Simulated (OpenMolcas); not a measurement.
## Yb³⁺: multiconfigurational calculation

- system: Yb³⁺, among 6 point charges of −1.5 e at 3.01 Å, trigonal antiprism (D3d), axial distortion 1.18, whose field is part of the energies.
- method: state-averaged SS-CASPT2, IPEA shift 0.25, imaginary shift 0.1 hartree, closed shells 5s 5p correlated, active space 13 electrons in the shell 4f, basis ANO-RCC-VDZP, DKH2 scalar Hamiltonian, spin-orbit coupling by RASSI with atomic mean-field integrals (OpenMolcas)

**Input file**
```
&GATEWAY
Coord
1

Yb 0.0 0.0 0.0
Basis=ANO-RCC-VDZP
Group=XYZ
NoMove
AngMom=0.0 0.0 0.0
AMFI
XField
3 Angstrom 0
0.000000 2.718769 1.291663 -1.500000
2.354523 -1.359385 1.291663 -1.500000
2.354523 1.359385 -1.291663 -1.500000
&SEWARD
&RASSCF
FileOrb=start.orb
Symmetry=2
Spin=2
nActEl=13 0 0
Inactive=15 12
Ras2=0 7
CIRoot=7 7 1
SDav=7
CIMx=300
Iter=120 100
PrWF=0.3
OrbListing=Nothing
MaxOrb=0
>>> COPY $Project.JobIph JOB001
&RASSI
NrOfJobIphs=1 7
1 2 3 4 5 6 7
IphNames
JOB001
EJob
SpinOrbit
DIPRint=1.0
SOCoupling=1000.0
Subsets=2
Property=9
'ANGMOM' 1 'ANGMOM' 2 'ANGMOM' 3 'MLTPL  1' 1 'MLTPL  1' 2 'MLTPL  1' 3
'AMFI' 1 'AMFI' 2 'AMFI' 3
SOProperty=3
'ANGMOM' 1 'ANGMOM' 2 'ANGMOM' 3
>>> COPY JOB001 $Project.JobIph
&CASPT2
Multistate=7 1 2 3 4 5 6 7
NoMult
Frozen=14 9
IPEA=0.25
Imaginary=0.1
MaxIter=60
WThr=0.0 0.3 0.05
PrWF=0.5
NoMix
```

The file start.orb holds starting orbitals from an earlier step. A driver script formed the levels outside the program, from RASSI's spin-orbit matrix and the CASPT2 energies (for multi-state variants, the effective Hamiltonian), averaged over the components of each term or state. The log and the time are those of the CASPT2 step.

Hardware: 1 thread of AMD EPYC (Zen 5), 128 GiB of memory available, shared host.

Launched with:
```bash
OMP_NUM_THREADS=1 MOLCAS_MEM=2252 MOLCAS_PROJECT=a pymolcas a.inp > a.log  # once for each step of the input, in one work folder
```

**The program's output (extracts)**
```
--- CASPT2 ---
Orbital specifications:
      -----------------------

      Symmetry species                           1   2
                                                ag  au
      Frozen orbitals                           14   9
      Inactive orbitals                          1   3
      Active orbitals                            0   7
      Secondary orbitals                        21  13
      Deleted orbitals                           0   0
      Number of basis functions                 36  32
Type of calculation                        SS-CASPT2
      Fock operator                              state-specific
      IPEA shift                                 0.25
      Real shift                                 0.00
      Imaginary shift                            0.10
      The input orbitals will be transformed to quasi-canonical
Reference energy:      -14049.7801129294
      E2 (Non-variational):      -0.7814977389
      Shift correction:          -0.0001787389
      E2 (Variational):          -0.7816764778
      Total energy:          -14050.5617894072
      Residual norm:              0.0000005264
      Reference weight:           0.90300
      Contributions to the CASPT2 correlation energy
      Active & Virtual Only:         -0.4694610934
      One Inactive Excited:          -0.1911725515
      Two Inactive Excited:          -0.1208640940
Reference energy:      -14049.7800142920
      E2 (Non-variational):      -0.7814247114
      Shift correction:          -0.0001786452
      E2 (Variational):          -0.7816033566
      Total energy:          -14050.5616176486
      Residual norm:              0.0000004953
      Reference weight:           0.90302
      Contributions to the CASPT2 correlation energy
      Active & Virtual Only:         -0.4694192188
      One Inactive Excited:          -0.1911482634
      Two Inactive Excited:          -0.1208572292
::    CASPT2 Root  1     Total energy: -14050.56178941
::    CASPT2 Root  2     Total energy: -14050.56161765
::    CASPT2 Root  3     Total energy: -14050.55948495
::    CASPT2 Root  4     Total energy: -14050.55948502
::    CASPT2 Root  5     Total energy: -14050.55825971
::    CASPT2 Root  6     Total energy: -14050.55823446
::    CASPT2 Root  7     Total energy: -14050.55766188
```

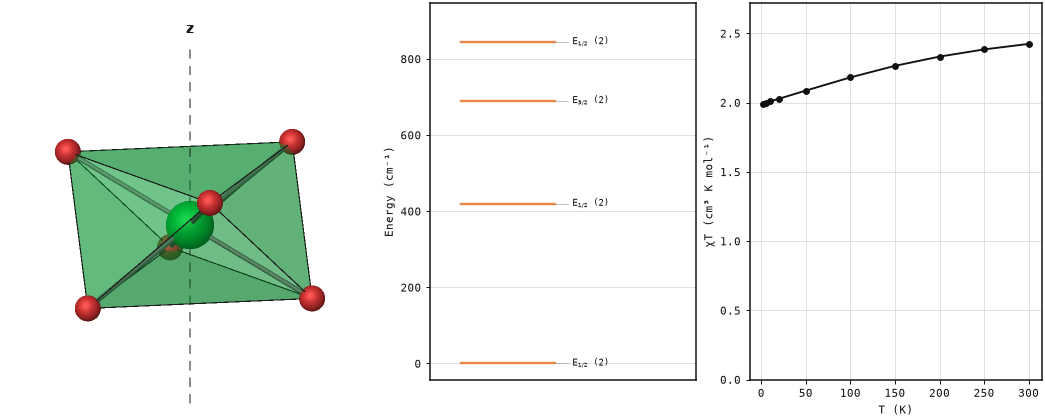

Fig. 1: Yb³⁺ (4f¹³) among 6 point charges of −1.5 e at 3.01 Å, arranged as: trigonal antiprism (D3d), axial distortion 1.18, with its levels and susceptibility. Labels give the representation in O, Td, D4 or D3 as the site allows (double group for half-integer spin) where it could be assigned and, in brackets, the degeneracy; spin-free states, where drawn, share the zero of the spin-orbit levels. Powder susceptibility by Van Vleck's formula. The ground level is E₁/₂, a Kramers doublet, 100 % from states of spin multiplicity 2, effective J = 3.50, with |mJ| = 7/2 the largest share (100 %). Its principal g values are 0.13, 0.13 and 7.97, easy-axis. The next level lies at 420 cm⁻¹ (E₁/₂). The lowest J multiplet spreads over 844 cm⁻¹. χT is 1.99 cm³ K mol⁻¹ at 2 K and 2.42 at 300 K, an effective moment of 4.40 μB.

**Results in brief**

- outcome: converged
- energy of the lowest spin-free term: −14050.56179 hartree
- energy of the lowest spin-orbit level: −14050.58231 hartree
- CASPT2 correlation energy: −0.7817 hartree
- largest spread among components of a term: 5.5 cm⁻¹
- lowest reference weight: 0.903
- wall time: 0.87 s

**Notes**

Limits: point charges have no covalency.
